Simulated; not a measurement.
# Bands, cutoff and cost in G0W0 for PbI2 (P6_3mc), part 2 of 2

Aim: see how the G0W0 gap of PbI2 (P6_3mc) on LDA moves with empty bands and screening cutoff, and what each rung costs.

G0W0 on LDA, plane waves, PAW. Known limits of the many-body steps: not at the basis limit; no spin-orbit coupling.

So far. Step 4 (1263 empty bands, screening to 170 eV): Against the run with 6×6×2 mesh, 587 empty bands, screening to 102 eV, the gap moves by +0.09 eV.

### Step 5. Changing the frequency model: 6×6×2 mesh, 1263 empty bands, screening to 170 eV, plasmon pole

A plasmon pole stands in for the full frequency dependence of the screening; this run shows what that costs in accuracy.

Input file input.yaml:

```yaml
crystal:
  lattice:
    - [4.557, 0.0, 0.0]
    - [-2.2785, 3.946477765, 0.0]
    - [0.0, 0.0, 13.958]
  atoms:
    - { symbol: Pb, position: [0.3333333333, 0.6666666667, 0.0] }
    - { symbol: Pb, position: [0.6666666667, 0.3333333333, 0.5] }
    - { symbol: I, position: [0.3333333333, 0.6666666667, 0.367] }
    - { symbol: I, position: [0.6666666667, 0.3333333333, 0.867] }
    - { symbol: I, position: [0.0, 0.0, 0.633] }
    - { symbol: I, position: [0.0, 0.0, 0.133] }
kpoints:
  mp_grid: { grid: [6, 6, 2] }
hamiltonian:
  xc: lda
scf:
  occupations: { method: fixed }
gw:
  n_empty_bands: 1263
  ecut_chi: 170.0
  qp_bands: [v2, c2]
  qp_kpoints: band_edges
  screening: { model: godby_needs }
```

Command:

```console
$ dft run input.yaml --threads 3 --pin off --max-ram 64512MiB --backend cuda --events-out ev --progress --plain --runs-dir out --devices 1 --max-vram 24GiB  # rebuilt from the run's record
```

Numbers of over 12 decimals in the logs are rounded to 6 here.

Output:

```text
GPUs: using 1 of 1 available (devices: 1).
[...]
GPU FFT provider: cuFFT
GPU libraries: cuBLAS 13.8.2, cuFFT 12.4.0, cuSOLVER 12.3.4
Crystal: 6 atoms, lattice volume = 251.022 Å³
Basis set: ecut = 420 eV, 4937 PW (Γ)
Bands: 58, of which v1, the nominal top of the filled ones, is band 48 counted from 1 (47 counted from 0)
Symmetry: 12 space group operations
[...]
k-points: 14 of 72
[...]
1    50      7.0138    -7.6404    -3.4954   -11.6002  0.8136     7.4793     7.4780  root
[...]
13    47      4.4486   -16.8651     1.2374   -14.9900  0.7895     3.8081     3.8109  root
    13    48      4.4486   -16.8651     1.2374   -14.9900  0.7895     3.8081     3.8109  root
    13    49      8.4663    -8.7450    -3.6970   -12.9686  0.8047     8.9947     8.9929  root
    13    50      8.4663    -8.7450    -3.6970   -12.9686  0.8047     8.9947     8.9929  root
[key lines of the parts left out:]
SCF converged after 7 iterations
Free energy (F): -52631.606971 eV
Fermi energy:    4.856360 eV
```

The job ended after 4.3 min (1 × NVIDIA H100 80GB HBM3 (shared by 3 runs) with 3 threads of AMD EPYC 7R13 (Zen 3), shared host; peak memory 14 GiB; 8.9 min of CPU time).

This step gave:

| Property | Result |
| --- | --- |
| bands summed | 1311 |
| plasmon-pole fit frequency | 22.96 eV |
| RPA ε∞ on this mesh (eigenvalues) | 4.907, 6.608, 6.608 |
| plane waves in the screening matrix | 1265 |
| G0W0 gap on the mesh | 3.094 eV |
| k of the valence top | 0, 0, 0 |
| k of the conduction bottom | 0, 0, 0 |
| starting gap on the mesh | 2.031 eV |
| least direct G0W0 gap on the computed points | 3.094 eV |

Against the run with 6×6×2 mesh, 1263 empty bands, screening to 170 eV, the gap moves by −0.03 eV.

### Step 6. Changing the files and raising the bands: 6×6×2 mesh, 1872 empty bands, screening to 221 eV, hard PAW files

Other atomic data (hard PAW) test the pseudisation: the cutoff goes from 420 to 580 eV and the valence electrons from 96 to 112, which opens shells that were frozen. Bands and screening cutoff change too, so the step is no clean test of the files.

input.yaml: that of step 5 with these lines changed.

```diff
@@ -16,2 +16,3 @@
   xc: lda
+  pseudopotentials: { kind: paw, source: dft }
 scf:
@@ -19,6 +20,6 @@
 gw:
-  n_empty_bands: 1263
-  ecut_chi: 170.0
+  n_empty_bands: 1872
+  ecut_chi: 221.0
   qp_bands: [v2, c2]
   qp_kpoints: band_edges
-  screening: { model: godby_needs }
+  screening: { model: contour_deformation }
```

Output:

```text
GPUs: using 1 of 1 available (devices: 1).
[...]
GPU FFT provider: cuFFT
GPU libraries: cuBLAS 13.8.2, cuFFT 12.4.0, cuSOLVER 12.3.4
Crystal: 6 atoms, lattice volume = 251.022 Å³
Basis set: ecut = 580 eV, 7957 PW (Γ)
Bands: 68, of which v1, the nominal top of the filled ones, is band 56 counted from 1 (55 counted from 0)
Symmetry: 12 space group operations
[...]
k-points: 14 of 72
[...]
1    58      7.5647    -7.6289    -3.5909   -11.5899  0.7927     7.9366     7.9347  root
[...]
13    55      4.9987   -16.8230     1.1476   -14.9480  0.7566     4.2612     4.2714  root
    13    56      4.9987   -16.8230     1.1476   -14.9480  0.7566     4.2612     4.2714  root
    13    57      9.0185    -8.7319    -3.8235   -12.9525  0.7750     9.4183     9.4156  root
    13    58      9.0185    -8.7319    -3.8235   -12.9525  0.7750     9.4183     9.4156  root
[key lines of the parts left out:]
SCF converged after 8 iterations
Free energy (F): -59409.795260 eV
Fermi energy:    5.406593 eV
```

The job ended after 6.6 min (1 × NVIDIA H100 80GB HBM3 (shared by 3 runs) with 3 threads; peak memory 14 GiB).

This step gave:

```yaml
bands_summed: 1928
rpa_eps_infinity_on_this_mesh_eigenvalues: 4.907, 6.606, 6.606
plane_waves_in_the_screening_matrix: 1905
g0w0_gap_on_the_mesh: 3.118 eV
k_of_the_valence_top: 0, 0, 0
k_of_the_conduction_bottom: 0, 0, 0
starting_gap_on_the_mesh: 2.032 eV
least_direct_g0w0_gap_on_the_computed_points: 3.118 eV
```

Against the run with 6×6×2 mesh, 1263 empty bands, screening to 170 eV, the gap moves by −0.010 eV.

### Step 7. Convergence and cost

Times are wall times on 1 × NVIDIA H100 80GB HBM3 (shared by 3 runs) with 3 threads of AMD EPYC 7R13 (Zen 3), shared host, good to a factor of about two.

```csv
mesh,files,frequency,bands summed,cutoff (eV),start (eV),G0W0 (eV),time,host memory (GiB)
6×6×2,default PAW,contour deformation,255,51,2.031,2.872,30 s,1.6
6×6×2,default PAW,contour deformation,635,102,2.031,3.037,98 s,2.9
6×6×2,default PAW,contour deformation,1311,170,2.031,3.128,2.4 min,6.9
6×6×2,default PAW,plasmon pole,1311,170,2.031,3.094,4.3 min,14
6×6×2,hard PAW,contour deformation,1928,221,2.032,3.118,6.6 min,14
```

How the two edges are built up, in eV (the quasiparticle level is the starting level plus Σx plus Σc less Vxc):

```csv
run,edge,start,Σx,Σc,Vxc,Z,QP
255 bands,valence top,4.86,-17.29,1.58,-15.71,0.77,4.85
255 bands,conduction bottom,6.89,-7.53,-3.18,-11.54,0.80,7.72
635 bands,valence top,4.86,-17.29,1.15,-15.71,0.76,4.42
635 bands,conduction bottom,6.89,-7.53,-3.44,-11.54,0.80,7.46
1311 bands,valence top,4.86,-17.29,0.93,-15.71,0.76,4.21
1311 bands,conduction bottom,6.89,-7.53,-3.57,-11.54,0.80,7.33
```

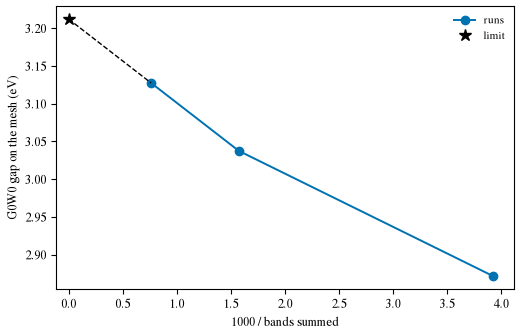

The gap against one over the number of bands; the dashed line carries the two highest rungs to the limit.

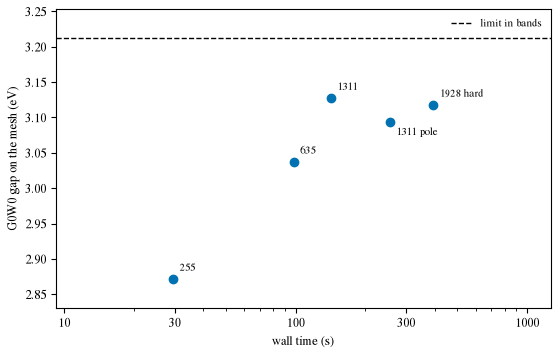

Result against wall time.

### Step 8. What came out

* 255 bands, 51 eV: 2.872 eV
* 635 bands, 102 eV: 3.037 eV
* 1311 bands, 170 eV: 3.128 eV
* estimated limit in bands and cutoff: 3.21 eV
* mesh and start: 6×6×2, LDA

In words: A line in one over the bands through the two highest rungs gives 3.21 eV, +0.08 eV from the top rung; the pair below gives 3.15 eV, so the estimate is still climbing. The rungs stand 0.34 eV (255 bands), 0.17 eV (635 bands) and 0.08 eV (1311 bands) from it. From 255 to 1311 bands the gap moves by +0.26 eV while the time grows 4.8-fold. Σc changes by −0.65 eV at the valence top and −0.39 eV at the conduction bottom, so the levels themselves move more than the gap between them. The plasmon-pole model gives −0.03 eV against contour deformation, 3 % of the correction, and saved no time in this program. With hard PAW files and 1928 bands the gap is 3.12 eV; the line for the default PAW files gives 3.15 eV at that count, a difference of −0.04 eV that holds the line's own error too. The cheapest rung within 0.1 eV of this estimate is that with 1311 bands (2.4 min). Where an edge is built on 6p states of lead, bismuth or thallium, scalar-relativistic gaps usually stand too wide, by a few tenths to over one eV. The many-body steps are scalar-relativistic: spin-orbit coupling is not in them.

[Paths, hosts, dates, memory and timing lines, banners, echoed tables and standing remarks are left out of the program output.]

[Logs are printed without paths, hosts, clocks, repeated set-up lines and the standing remarks that a program may print on its own settings, such as how far it seeks lower states.]

[Runs of the session that timed out or met a known fault of the program may be left out.]

[Cells called generated may have been cut or substituted from an entry of the Crystallography Open Database or the Materials Project.]

[Hosts, paths, dates, database ids (printed as entryN), source tags and the programs' standing remarks are cut or masked in the printed files.]
